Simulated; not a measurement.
# Charge state −1 of N_i (6-fold void) in AlN (F-43m)

How does the lattice of AlN (F-43m) respond to N_i (6-fold void) at charge −1, and which states lie at the filling edge? The model is a cell of 54 host atoms with 1 N put in.

Method: plane-wave PAW DFT, r2SCAN; relaxation and single points of a defect supercell at fixed charge in a uniform background.

**1. The structure**

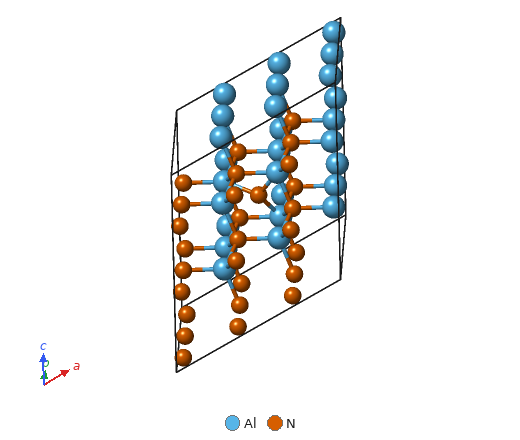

Start, viewed slightly off an axis; aluminium blue, nitrogen orange. Bonds to atoms that aren't drawn are left out.

The cell holds 55 atoms: 27 Al and 28 N. Its edges and angles: a = 9.270 Å, b = 9.270 Å, c = 9.270 Å, α = 60.0°, β = 60.0°, γ = 60.0°. It derives from AlN (space group F-43m). Nearest the centre at fractional (0.875, 0.208, 0.208): N55 at 0.00 Å, N2 at 1.81 Å, N40 at 1.81 Å, N44 at 1.81 Å, Al7 at 1.81 Å, Al3 at 1.81 Å, Al45 at 1.81 Å, Al1 at 2.84 Å. The cell carries charge −1.

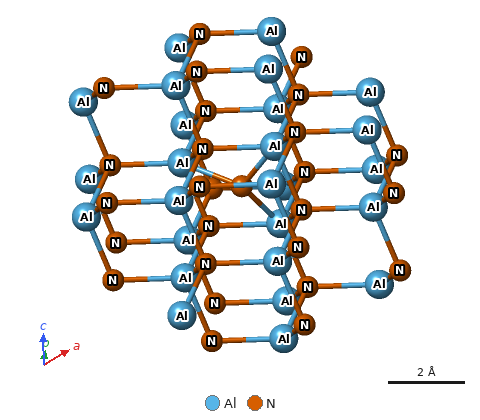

The atoms within 5 Å of the centre.

Coordinates:

```xyz
55
Lattice="0.0000 6.5546 6.5546 6.5546 0.0000 6.5546 6.5546 6.5546 0.0000" Properties=species:S:1:pos:R:3 pbc="T T T"
Al    0.0000    0.0000    0.0000
N     1.0924    1.0924    1.0924
Al    2.1849    2.1849    0.0000
N     3.2773    3.2773    1.0924
Al    4.3698    4.3698    0.0000
N     5.4622    5.4622    1.0924
Al    2.1849    0.0000    2.1849
N     3.2773    1.0924    3.2773
Al    4.3698    2.1849    2.1849
N     5.4622    3.2773    3.2773
Al    6.5546    4.3698    2.1849
N     7.6471    5.4622    3.2773
Al    4.3698    0.0000    4.3698
N     5.4622    1.0924    5.4622
Al    6.5546    2.1849    4.3698
N     7.6471    3.2773    5.4622
Al    8.7395    4.3698    4.3698
N     9.8320    5.4622    5.4622
Al    0.0000    2.1849    2.1849
N     1.0924    3.2773    3.2773
Al    2.1849    4.3698    2.1849
N     3.2773    5.4622    3.2773
Al    4.3698    6.5546    2.1849
N     5.4622    7.6471    3.2773
Al    2.1849    2.1849    4.3698
N     3.2773    3.2773    5.4622
Al    4.3698    4.3698    4.3698
N     5.4622    5.4622    5.4622
Al    6.5546    6.5546    4.3698
N     7.6471    7.6471    5.4622
Al    4.3698    2.1849    6.5546
N     5.4622    3.2773    7.6471
Al    6.5546    4.3698    6.5546
N     7.6471    5.4622    7.6471
Al    8.7395    6.5546    6.5546
N     9.8320    7.6471    7.6471
Al    0.0000    4.3698    4.3698
N     1.0924    5.4622    5.4622
Al    2.1849    6.5546    4.3698
N     3.2773    7.6471    5.4622
Al    4.3698    8.7395    4.3698
N     5.4622    9.8320    5.4622
Al    2.1849    4.3698    6.5546
N     3.2773    5.4622    7.6471
Al    4.3698    6.5546    6.5546
N     5.4622    7.6471    7.6471
Al    6.5546    8.7395    6.5546
N     7.6471    9.8320    7.6471
Al    4.3698    4.3698    8.7395
N     5.4622    5.4622    9.8320
Al    6.5546    6.5546    8.7395
N     7.6471    7.6471    9.8320
Al    8.7395    8.7395    8.7395
N     9.8320    9.8320    9.8320
N     2.7311    7.1009    7.1009
```

Screening for the image-charge correction: ε∞ = 4.64, ε0 = 8.52, computed on the host (DFPT, PBEsol, on the r2SCAN cell), and a cell off the functional's own equilibrium shifts the ionic part.

The cell's shortest repeat is 9.3 Å.

**2. Relaxing the atoms, r2SCAN**

Each atom starts 0.05 Å or so off its site in a random direction: a symmetric start keeps its symmetry, and would miss off-centre moves and Jahn–Teller distortions. Forces are taken at one point at (¼, ¼, ¼). The cell holds 1 electron more than the neutral one, with a uniform background that keeps it neutral on the whole.

File qm1.relax/input.yaml:

```yaml
crystal:
  lattice:
    - [0.0, 6.55463774, 6.55463774]
    - [6.55463774, 0.0, 6.55463774]
    - [6.55463774, 6.55463774, 0.0]
  atoms:
    - { symbol: Al, position: [0.0, 0.0, 0.0] }
    - { symbol: "N", position: [0.08333333, 0.08333333, 0.08333333] }
    - { symbol: Al, position: [0.0, 0.0, 0.33333333] }
    - { symbol: "N", position: [0.08333333, 0.08333333, 0.41666667] }
    - { symbol: Al, position: [0.0, 0.0, 0.66666667] }
    - { symbol: "N", position: [0.08333333, 0.08333333, 0.75] }
    - { symbol: Al, position: [0.0, 0.33333333, 0.0] }
    - { symbol: "N", position: [0.08333333, 0.41666667, 0.08333333] }
    - { symbol: Al, position: [0.0, 0.33333333, 0.33333333] }
    - { symbol: "N", position: [0.08333333, 0.41666667, 0.41666667] }
    - { symbol: Al, position: [0.0, 0.33333333, 0.66666667] }
    - { symbol: "N", position: [0.08333333, 0.41666667, 0.75] }
    - { symbol: Al, position: [0.0, 0.66666667, 0.0] }
    - { symbol: "N", position: [0.08333333, 0.75, 0.08333333] }
    - { symbol: Al, position: [0.0, 0.66666667, 0.33333333] }
    - { symbol: "N", position: [0.08333333, 0.75, 0.41666667] }
    - { symbol: Al, position: [0.0, 0.66666667, 0.66666667] }
    - { symbol: "N", position: [0.08333333, 0.75, 0.75] }
    - { symbol: Al, position: [0.33333333, 0.0, 0.0] }
    - { symbol: "N", position: [0.41666667, 0.08333333, 0.08333333] }
    - { symbol: Al, position: [0.33333333, 0.0, 0.33333333] }
    - { symbol: "N", position: [0.41666667, 0.08333333, 0.41666667] }
    - { symbol: Al, position: [0.33333333, 0.0, 0.66666667] }
    - { symbol: "N", position: [0.41666667, 0.08333333, 0.75] }
    - { symbol: Al, position: [0.33333333, 0.33333333, 0.0] }
    - { symbol: "N", position: [0.41666667, 0.41666667, 0.08333333] }
    - { symbol: Al, position: [0.33333333, 0.33333333, 0.33333333] }
    - { symbol: "N", position: [0.41666667, 0.41666667, 0.41666667] }
    - { symbol: Al, position: [0.33333333, 0.33333333, 0.66666667] }
    - { symbol: "N", position: [0.41666667, 0.41666667, 0.75] }
    - { symbol: Al, position: [0.33333333, 0.66666667, 0.0] }
    - { symbol: "N", position: [0.41666667, 0.75, 0.08333333] }
    - { symbol: Al, position: [0.33333333, 0.66666667, 0.33333333] }
    - { symbol: "N", position: [0.41666667, 0.75, 0.41666667] }
    - { symbol: Al, position: [0.33333333, 0.66666667, 0.66666667] }
    - { symbol: "N", position: [0.41666667, 0.75, 0.75] }
    - { symbol: Al, position: [0.66666667, 0.0, 0.0] }
    - { symbol: "N", position: [0.75, 0.08333333, 0.08333333] }
    - { symbol: Al, position: [0.66666667, 0.0, 0.33333333] }
    - { symbol: "N", position: [0.75, 0.08333333, 0.41666667] }
    - { symbol: Al, position: [0.66666667, 0.0, 0.66666667] }
    - { symbol: "N", position: [0.75, 0.08333333, 0.75] }
    - { symbol: Al, position: [0.66666667, 0.33333333, 0.0] }
    - { symbol: "N", position: [0.75, 0.41666667, 0.08333333] }
    - { symbol: Al, position: [0.66666667, 0.33333333, 0.33333333] }
    - { symbol: "N", position: [0.75, 0.41666667, 0.41666667] }
    - { symbol: Al, position: [0.66666667, 0.33333333, 0.66666667] }
    - { symbol: "N", position: [0.75, 0.41666667, 0.75] }
    - { symbol: Al, position: [0.66666667, 0.66666667, 0.0] }
    - { symbol: "N", position: [0.75, 0.75, 0.08333333] }
    - { symbol: Al, position: [0.66666667, 0.66666667, 0.33333333] }
    - { symbol: "N", position: [0.75, 0.75, 0.41666667] }
    - { symbol: Al, position: [0.66666667, 0.66666667, 0.66666667] }
    - { symbol: "N", position: [0.75, 0.75, 0.75] }
    - { symbol: "N", position: [0.875, 0.208333, 0.208333] }
  host:
    repeats: [3, 3, 3]
    atoms:
      - { symbol: Al, position: [0.0, 0.0, 0.0] }
      - { symbol: "N", position: [0.25, 0.25, 0.25] }
total_charge: -1
basis:
  ecutwfc: 500
  xc_grid: 2
hamiltonian:
  xc: r2scan
kpoints:
  mp_grid: { grid: [1, 1, 1], shift: [0.25, 0.25, 0.25] }
scf:
  occupations: { method: fixed }
  max_iter: 100
output:
  forces: true
  charged_corrections:
    epsilon: 4.64
    static_epsilon: 8.52
    defect_position: [0.875, 0.208333, 0.208333]
relax:
  f_tol: 0.02
  max_steps: 80
  random_displacement: { amplitude: 0.05, seed: 8678 }
checkpoint:
  write: "../qm1.relax.run"
  compress: false
  write_wavefunctions: true
  write_every: 100000
```

On the command line:

```sh
$ dft run input.yaml --threads 4 --pin off --max-ram 7536MiB --backend cpu --events-out ev --progress --plain --runs-dir out
```

Numbers of over 12 decimals in the logs are rounded to 6 here.

The log of the run:

```text
[... repeated set-up lines and file paths are left out, and long positions are rounded to six places ...]
Engine: dft, aarch64-unknown-linux-gnu
Pseudopotentials: kind: paw
Pseudopotential: Al, paw, valence charge 3, recommended cutoff 500 eV (meta_gga), Al.paw
Pseudopotential: N, paw, valence charge 5, recommended cutoff 500 eV (meta_gga), N.paw
Functional definition: r2SCAN
  parameter k0 = 0.174
  parameter k1 = 0.065
  parameter a1 = 4.9479
  exchange = r2scan_x(k0 = k0, k1 = k1, a1 = a1)
  correlation = r2scan_c
Crystal: 55 atoms, lattice volume = 563.217 Å³
Basis set: ecut = 500 eV, 14331 PW (Γ), exchange–correlation on 144×144×144 points (8 copies of the dense FFT grid, shifted against one another)
Bands: 166, of which v1, the nominal top of the filled ones, is band 111 counted from 1 (110 counted from 0)
Symmetry: 1 space group operations
k-points: 1
Non-local potential: Al, projectors of the file, l = 0: 2, l = 1: 2, l = 2: 1
Non-local potential: N, projectors of the file, l = 0: 2, l = 1: 2, l = 2: 1
PAW form: soft (Blöchl's): semilocal exchange-correlation on the pseudo side does not see the compensation charge
PAW frozen core: Al, regenerated for the run's functional (the file was generated under x = pbe(κ = 0.804, μ = 0.219515), c = pbe(β = 0.066725))
PAW frozen core: N, regenerated for the run's functional (the file was generated under x = pbe(κ = 0.804, μ = 0.219515), c = pbe(β = 0.066725))
PAW one-centre angular grid: Al, 302 points (default); XC on 160 Gauss nodes
PAW one-centre angular grid: N, 302 points (default); XC on 160 Gauss nodes
Initial density: superposition of atomic densities (neutral atoms scaled as one to the charged cell's electrons: chi_scale 0, normalization atom), corrected by the library's trained network
Initial wavefunctions: pseudopotential atomic-orbital guess
Functional: x = r2scan, c = r2scan; τ floored in thin density (d = 2e-4 eV/Å³)
SCF iter   1: F=—  HF=-25425.773536 eV  |F-HF|=—  |Δ(HF+E_count)|=         —  Δρ=2.16e-2  dr2=3.55e0  dr2_τ=4.72e0  ethr=1.77e-3  ⟨swp⟩=5.0  Hψ=577  notcnv=0  defer=51
preconditioner: auto → Resta (q_TF=auto, 2.336 Å⁻¹)  ε∞=3.7  [insulator: Δε(μ)=0.360 eV  Ē_g=14.288 eV  n_scr=112 (ndim 8)  ℏωp=23.3 eV  f_vac=0.000  ε∞_Penn≈3.7]
SCF iter   2: F=—  HF=-25427.330020 eV  |F-HF|=—  |Δ(HF+E_count)|=    1.56e0  Δρ=1.06e-2  dr2=5.07e-1  dr2_τ=9.26e-2  ethr=1.60e-3  ⟨swp⟩=3.0  Hψ=291  notcnv=0  defer=50
SCF iter   3: F=—  HF=-25427.259498 eV  |F-HF|=—  |Δ(HF+E_count)|=   7.05e-2  Δρ=5.34e-3  dr2=1.50e-1  dr2_τ=8.89e-3  ethr=2.28e-4  ⟨swp⟩=2.0  Hψ=287  notcnv=0  defer=53
SCF iter   4: F=—  HF=-25427.239076 eV  |F-HF|=—  |Δ(HF+E_count)|=   2.04e-2  Δρ=2.21e-3  dr2=2.65e-2  dr2_τ=2.41e-3  ethr=6.75e-5  ⟨swp⟩=3.0  Hψ=231  notcnv=0  defer=53
SCF iter   5: F=—  HF=-25427.238120 eV  |F-HF|=—  |Δ(HF+E_count)|=   9.56e-4  Δρ=2.43e-3  dr2=2.12e-2  dr2_τ=1.45e-3  ethr=1.19e-5  ⟨swp⟩=2.0  Hψ=260  notcnv=0  defer=53
SCF iter   6: F=—  HF=-25427.237081 eV  |F-HF|=—  |Δ(HF+E_count)|=   1.04e-3  Δρ=4.62e-4  dr2=1.28e-3  dr2_τ=1.96e-4  ethr=9.54e-6  ⟨swp⟩=2.0  Hψ=118  notcnv=0  defer=53
SCF iter   7: F=—  HF=-25427.236870 eV  |F-HF|=—  |Δ(HF+E_count)|=   2.11e-4  Δρ=1.46e-4  dr2=1.16e-4  dr2_τ=9.50e-6  ethr=5.79e-7  ⟨swp⟩=2.0  Hψ=225  notcnv=0  defer=50
SCF iter   8: F=—  HF=-25427.236924 eV  |F-HF|=—  |Δ(HF+E_count)|=   5.43e-5  Δρ=9.73e-5  dr2=4.48e-5  dr2_τ=2.46e-6  ethr=5.23e-8  ⟨swp⟩=2.0  Hψ=227  notcnv=0  defer=50
SCF iter   9: F=-25427.236926 eV  HF=-25427.236926 eV  |F-HF|=3.30e-7  |Δ(HF+E_count)|=   1.75e-6  Δρ=1.95e-5  dr2=1.85e-6  dr2_τ=1.99e-7  ethr=4.50e-9  ⟨swp⟩=2.0  Hψ=481  notcnv=0
SCF 1 converged in 9 iterations: F = -25427.236926 eV  dr2 = 1.85e-6
  greatest PAW one-centre occupation: 0.874 electrons in one spin orbital (limit 2), on the N atom at site 54 (counted from 0), in its partial waves of l = 0
relax step   1: F+E_penalty+E_count = -25427.23692588 eV  Δ(F+E_penalty+E_count) = +0.000e0 eV  max|allowed force component| = 8.995e0 eV/Å  Δτ_max = 0.0000 Å  (9 SCF iters, dr2 threshold 1.00e-5 eV, accepted)
[... the SCF cycles and remarks between the steps are left out from here to the last step ...]
relax step   2: F+E_penalty+E_count = -25431.81876040 eV  Δ(F+E_penalty+E_count) = -4.582e0 eV  max|allowed force component| = 5.385e0 eV/Å  Δτ_max = 0.1905 Å  (6 SCF iters, dr2 threshold 1.00e-4 eV, accepted)
relax step   3: F+E_penalty+E_count = -25434.17904500 eV  Δ(F+E_penalty+E_count) = -2.360e0 eV  max|allowed force component| = 2.432e0 eV/Å  Δτ_max = 0.1949 Å  (6 SCF iters, dr2 threshold 1.00e-4 eV, accepted)
relax step   4: F+E_penalty+E_count = -25434.62745042 eV  Δ(F+E_penalty+E_count) = -4.484e-1 eV  max|allowed force component| = 1.057e0 eV/Å  Δτ_max = 0.1158 Å  (5 SCF iters, dr2 threshold 1.00e-4 eV, accepted)
relax step   5: F+E_penalty+E_count = -25434.87711616 eV  Δ(F+E_penalty+E_count) = -2.497e-1 eV  max|allowed force component| = 6.965e-1 eV/Å  Δτ_max = 0.0989 Å  (5 SCF iters, dr2 threshold 1.00e-4 eV, accepted)
relax step   6: F+E_penalty+E_count = -25435.18714432 eV  Δ(F+E_penalty+E_count) = -3.100e-1 eV  max|allowed force component| = 6.714e-1 eV/Å  Δτ_max = 0.2000 Å  (6 SCF iters, dr2 threshold 9.16e-5 eV, accepted)
relax step   7: F+E_penalty+E_count = -25435.30177293 eV  Δ(F+E_penalty+E_count) = -1.146e-1 eV  max|allowed force component| = 3.885e-1 eV/Å  Δτ_max = 0.2000 Å  (6 SCF iters, dr2 threshold 1.00e-4 eV, accepted)
relax step   8: F+E_penalty+E_count = -25435.27632163 eV  Δ(F+E_penalty+E_count) = +2.545e-2 eV  max|allowed force component| = 5.619e-1 eV/Å  Δτ_max = 0.2000 Å  (6 SCF iters, dr2 threshold 5.05e-5 eV, rejected (line search))
relax step   9: F+E_penalty+E_count = -25435.34360243 eV  Δ(F+E_penalty+E_count) = -4.183e-2 eV  max|allowed force component| = 3.277e-1 eV/Å  Δτ_max = 0.1000 Å  (9 SCF iters, accepted)
relax step  10: F+E_penalty+E_count = -25435.38504643 eV  Δ(F+E_penalty+E_count) = -4.144e-2 eV  max|allowed force component| = 3.700e-1 eV/Å  Δτ_max = 0.0977 Å  (6 SCF iters, dr2 threshold 3.59e-5 eV, accepted)
relax step  11: F+E_penalty+E_count = -25435.48851785 eV  Δ(F+E_penalty+E_count) = -1.035e-1 eV  max|allowed force component| = 5.044e-1 eV/Å  Δτ_max = 0.1469 Å  (6 SCF iters, dr2 threshold 9.74e-5 eV, accepted)
relax step  12: F+E_penalty+E_count = -25435.68520886 eV  Δ(F+E_penalty+E_count) = -1.967e-1 eV  max|allowed force component| = 7.474e-1 eV/Å  Δτ_max = 0.1954 Å  (6 SCF iters, dr2 threshold 1.00e-4 eV, accepted)
relax step  13: F+E_penalty+E_count = -25435.99454378 eV  Δ(F+E_penalty+E_count) = -3.093e-1 eV  max|allowed force component| = 6.302e-1 eV/Å  Δτ_max = 0.2000 Å  (6 SCF iters, dr2 threshold 1.00e-4 eV, accepted)
relax step  14: F+E_penalty+E_count = -25436.18007728 eV  Δ(F+E_penalty+E_count) = -1.855e-1 eV  max|allowed force component| = 9.327e-2 eV/Å  Δτ_max = 0.1141 Å  (6 SCF iters, dr2 threshold 1.00e-4 eV, accepted)
relax step  15: F+E_penalty+E_count = -25436.18232912 eV  Δ(F+E_penalty+E_count) = -2.252e-3 eV  max|allowed force component| = 3.387e-2 eV/Å  Δτ_max = 0.0096 Å  (6 SCF iters, dr2 threshold 5.44e-7 eV, accepted)
relax step  16: F+E_penalty+E_count = -25436.18135994 eV  Δ(F+E_penalty+E_count) = +9.692e-4 eV  max|allowed force component| = 4.586e-2 eV/Å  Δτ_max = 0.0050 Å  (6 SCF iters, rejected (line search))
SCF iter   1: F=—  HF=-25436.183199 eV  |F-HF|=—  |Δ(HF+E_count)|=         —  Δρ=3.43e-4  dr2=6.41e-4  dr2_τ=2.01e-3  ethr=2.73e-6  ⟨swp⟩=4.0  Hψ=330  notcnv=0  defer=53
SCF iter   2: F=—  HF=-25436.183028 eV  |F-HF|=—  |Δ(HF+E_count)|=   1.71e-4  Δρ=1.83e-4  dr2=1.89e-4  dr2_τ=3.94e-6  ethr=2.89e-7  ⟨swp⟩=2.0  Hψ=285  notcnv=0  defer=51
SCF iter   3: F=—  HF=-25436.182931 eV  |F-HF|=—  |Δ(HF+E_count)|=   9.78e-5  Δρ=5.68e-5  dr2=1.51e-5  dr2_τ=3.61e-6  ethr=8.52e-8  ⟨swp⟩=2.0  Hψ=220  notcnv=0  defer=51
SCF iter   4: F=—  HF=-25436.182723 eV  |F-HF|=—  |Δ(HF+E_count)|=   2.07e-4  Δρ=1.86e-5  dr2=9.83e-7  dr2_τ=8.58e-8  ethr=6.79e-9  ⟨swp⟩=2.0  Hψ=226  notcnv=0  defer=51
SCF iter   5: F=-25436.182724 eV  HF=-25436.182724 eV  |F-HF|=2.73e-8  |Δ(HF+E_count)|=   6.18e-7  Δρ=3.78e-6  dr2=8.61e-8  dr2_τ=8.20e-9  ethr=4.50e-11  ⟨swp⟩=3.0  Hψ=529  notcnv=0
SCF 17 converged in 5 iterations: F = -25436.182724 eV  dr2 = 8.61e-8
relax step  17: F+E_penalty+E_count = -25436.18272387 eV  Δ(F+E_penalty+E_count) = -3.948e-4 eV  max|allowed force component| = 1.210e-2 eV/Å  Δτ_max = 0.0024 Å  (5 SCF iters, accepted)
NSCF: frozen V_eff on 1 k-points
the band table was solved once a step of the walk had ended and its energy, with any forces and stress, was formed, with the checks that follow a solve (982 applications of the Hamiltonian). They found nothing against the state; [...]
iter 1 solved again at ethr=3.89e-11 eV; its pass at ethr=3.10e-3 eV (dr2=8.62e-8 eV) is discarded
SCF iter   1: F=—  HF=-25436.182724 eV  |F-HF|=—  |Δ(HF+E_count)|=         —  Δρ=3.78e-6  dr2=8.63e-8  dr2_τ=8.21e-9  ethr=3.89e-11  ⟨swp⟩=1.0  Hψ=461  notcnv=0
SCF iter   2: F=-25436.182724 eV  HF=-25436.182724 eV  |F-HF|=1.57e-9  |Δ(HF+E_count)|=   1.26e-8  Δρ=2.08e-6  dr2=2.51e-8  dr2_τ=7.77e-10  ethr=3.89e-11  ⟨swp⟩=3.0  Hψ=383  notcnv=0
SCF 18 converged in 2 iterations: F = -25436.182724 eV  dr2 = 2.51e-8
NSCF: frozen V_eff on 1 k-points
the band table was solved once a step of the walk had ended and its energy, with any forces and stress, was formed, with the checks that follow a solve (658 applications of the Hamiltonian). They found nothing against the state; [...]
SCF converged after 2 iterations
Free energy (F): -25436.182724 eV
Harris-Foulkes:  -25436.182724 eV  (|F-HF|=1.57e-9)
Internal energy: -25436.182724 eV  (E = F + TS)
E sigma→0 (E₀):  -25436.182724 eV
Fermi energy:    8.750417 eV
--- Per-component energies (eV) ---
  E_band       = 352.722569
  E_kinetic    = 4510.015113
  E_local      = -6330.299731  (includes V_loc(G=0)·N_el)
  E_nonlocal   = 1516.848351
  E_hartree    = 2230.196767
  E_xc         = -2743.948430
  E_vxc        = -3323.107744  (∫ρ·V_xc dr)
  E_paw        = -16399.977387  (= ΣΔE_a)
  E_vpaw       = -659.733108  (= ΣTr[D̂ρ^β])
  E_aug_tail   = 0.000478  (compensation charges beyond the density's cutoff)
  E_vtau       = 178.605736  (kinetic-family band-sum trace: ∫τ·v_τ [+ j·A + Jᵃ·Aᵃ] dr)
  E_ewald      = -8216.567159
  E_core_change = -2.450726  (= ΣΔE_core)
  E_smearing   = -0.000000  (= −TS)
  E_closure    = -0.000000  (closes the sum)
  E_deformation_potential = -17.392741  (in the stress; not in F)
  Σ components = -25436.182724   (vs F -25436.182724, Δ=0.00e0)
--- Forces (eV/Å), atoms counted from 1 ---
  atom   1  Al    -0.00386449    -0.00060890    -0.00039824
  atom   2  N     -0.00285355    -0.00381539     0.00043790
  atom   3  Al     0.00167527    -0.00057250    -0.00043839
  [... 3 atoms left out ...]
  atom   7  Al    -0.00321060     0.00269350    -0.00260127
  [... 30 atoms left out ...]
  atom  38  N     -0.00080749    -0.00178757     0.00226498
  atom  39  Al     0.00045111     0.00439233    -0.00220685
  atom  40  N      0.00110188     0.00411500    -0.00453996
  [... 3 atoms left out ...]
  atom  44  N     -0.00270280     0.00176646     0.00526684
  atom  45  Al     0.00708596     0.00033668     0.00036958
  [... 9 atoms left out ...]
  atom  55  N      0.01223702    -0.00066055     0.00706209
  max |Σ_I F_I| component: 2.20e-2 eV/Å
--- Charged-cell corrections in eV (Makov–Payne, q = -1.000 e, ε = 8.520) ---
  F (periodic)     = -25436.182724  (uncorrected; the corrections below are reported, never added to it)
  E_corr1          = +0.295549  (monopole, q²α_M/2εL)
  F Makov-Payne    = -25435.887175  (F + E_corr1; no measured alignment; for a localised charge, not one spread in a band: unchecked)
  no potential alignment in this run, which stands beside a crystal: run the host's input off dft write-host-input, and read the two finished runs by dft place-levels (neither reads a slab, a wire or a sheet, whose cell leaves a vacuum)
--- Band table (eV) ---
  k-point 0: bands = ["-10.4547", "-8.7563", "-8.0691", "-7.7217", [... 158 left out ...] "18.4981", "18.7324", "18.7713", "19.0237"]
--- Relaxed structure (17 steps of the walk, 15 accepted, 0 SCFs on fresh bases) ---
  F+E_penalty+E_count = -25436.18272387 eV   max|allowed force component| = 1.210e-2 eV/Å
  atoms:
    - { symbol: Al, position: [-0.004799, 0.002413, 0.009563] }
    - { symbol: N, position: [0.145135, -0.008580, 0.099733] }
    - { symbol: Al, position: [-0.004682, 0.002500, 0.328910] }
    [... 3 atoms left out ...]
    - { symbol: Al, position: [-0.018403, 0.369356, -0.007024] }
    [... 30 atoms left out ...]
    - { symbol: N, position: [0.739795, 0.083118, 0.089186] }
    - { symbol: Al, position: [0.659545, 0.001900, 0.337359] }
    - { symbol: N, position: [0.740198, 0.083445, 0.424435] }
    [... 3 atoms left out ...]
    - { symbol: N, position: [0.733853, 0.432270, 0.085549] }
    - { symbol: Al, position: [0.663842, 0.333764, 0.333096] }
    [... 9 atoms left out ...]
    - { symbol: N, position: [0.984305, 0.152248, 0.099610] }
```

Wall time 2.1 min (4 threads of Arm Neoverse V1, shared host); peak memory 1.2 GiB; 8.2 min of CPU time.

(Continued in part 2 of 2.)

[Logs are printed without paths, hosts, clocks, repeated set-up lines and the standing remarks that a program may print on its own settings, such as how far it seeks lower states.]

[Hosts, paths, dates, database ids (printed as entryN), source tags and the programs' standing remarks are cut or masked in the printed files.]

[A defect's name tells the site on which it was built; relaxed atoms can leave that site.]

[For some hosts the program warned that the k-mesh of the response run may be too coarse for force constants and the static dielectric constant; such warnings are not shown here.]
